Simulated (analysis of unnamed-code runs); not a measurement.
# Configuration-coordinate diagram: K_Ti in K₂TiF₆

K on a Ti site (K_Ti) in K₂TiF₆ (P3̄m1), in a supercell of 54 atoms, r²SCAN. The upper curve is the defect before it captures an electron that waits at the conduction-band edge, the lower one after the capture. Points are runs on the straight line between the two relaxed structures, lines harmonic fits. The two panels have one scale, with a break between them.

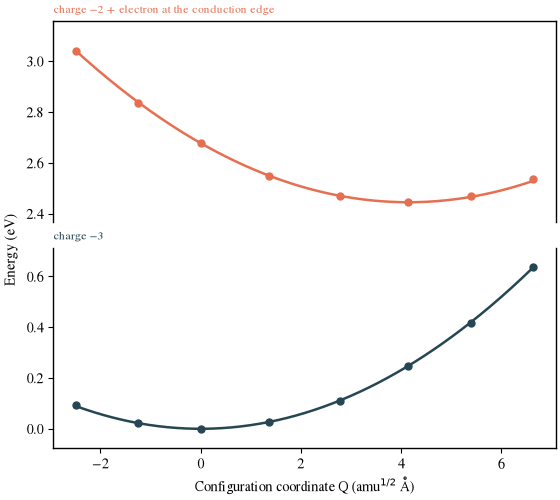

The two minima lie 4.15 amu¹ᐟ² Å apart, and the upper one is 2.45 eV higher. That 2.45 eV is the energy set free when the electron is captured. The curves stay far apart near the minima, so no thermal barrier can be read off; the rate hangs on how far the vibrational states of the two overlap. The curvatures amount to vibrations of 11 meV below and 11 meV above; with the relaxation energies of 0.25 and 0.23 eV this gives Huang–Rhys factors of 22.4 and 21.9. The diagram follows a single effective mode.

Unless a measurement is named, the values are calculated.

Measured cost of this study's runs, whether or not they are used above, all on 4 threads of Arm Neoverse V1, shared host:

| run | level | formula | atoms | charge | k-mesh | cutoff | runs | wall time |
| --- | --- | --- | --- | --- | --- | --- | --- | --- |
| relaxation of atoms | r2SCAN | K13Ti5F36 | 54 | -3 | 1×1×1 | 500 eV | 1 | 3.7 min |
| relaxation of atoms | r2SCAN, spin-polarised | K13Ti5F36 | 54 | -2 | 1×1×1 | 500 eV | 1 | 13 min |
| write-host-input (post-processing) | r2SCAN | K2TiF6 | 9 | 0 | – | – | 2 | 0.53 to 0.62 s each |
| relaxation of atoms | r2SCAN | K2TiF6 | 27 | 0 | 1×1×2 | 500 eV | 1 | 11 s |
| SCF, from a saved state | r2SCAN | K13Ti5F36 | 54 | -3 | 1×1×1 | 500 eV | 9 | 6.2 to 17 s each |
| SCF, from a saved state | r2SCAN, spin-polarised | K13Ti5F36 | 54 | 0 | 1×1×1 | 500 eV | 2 | 88 s to 8 min each |
| SCF and fields at the nuclei, from a saved state | r2SCAN, spin-polarised | K13Ti5F36 | 54 | -2 | 1×1×1 | 500 eV | 1 | 31 s |
| SCF | r2SCAN | K2TiF6 | 27 | 0 | 1×1×2 | 500 eV | 1 | 6.4 s |
| SCF and bands | r2SCAN | K2TiF6 | 9 | 0 | 6×6×6 | 500 eV | 1 | 20 s |
| place-levels (post-processing) | r2SCAN | K13Ti5F36 | 54 | 0 | – | – | 1 | 0.3 s |
| SCF, from a saved state | r2SCAN, spin-polarised | K13Ti5F36 | 54 | -2 | 1×1×1 | 500 eV | 8 | 15 to 88 s each |

Each time is that of one step. Some steps read the files of earlier runs, which need not all be listed here.
